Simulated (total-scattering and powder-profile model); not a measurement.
# Pair distribution function of SrNi₅As₃

SrNi₅As₃ in the orthorhombic space group Cmcm, with a = 3.734 Å, b = 12.140 Å and c = 11.847 Å (computed by DFT). The reduced pair distribution function G(r) below was computed from this structure for X-rays, with data up to Q = 22 Å⁻¹.

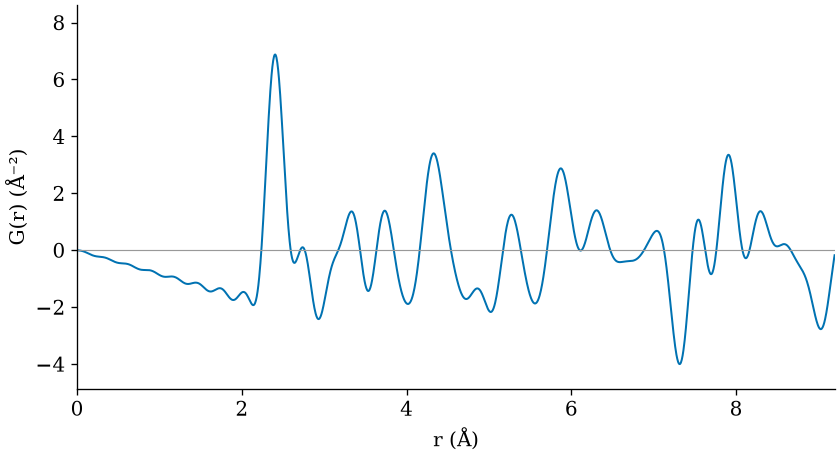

Ni–As pairs make the first peak, at 2.40 Å. In the structure Ni has on average four As neighbours at 2.28 to 2.42 Å. Ni–Ni pairs at 2.47 to 2.81 Å lie under the same peak or beside it. Next come As–As pairs at 3.10 Å and Sr–As pairs at 3.15 Å. Below the first distance there are no pairs, so G(r) falls along −4πρ₀r, here with ρ₀ = 0.067 atoms/Å³; the ripples on that line and between the peaks come from the cut at Q = 22 Å⁻¹.
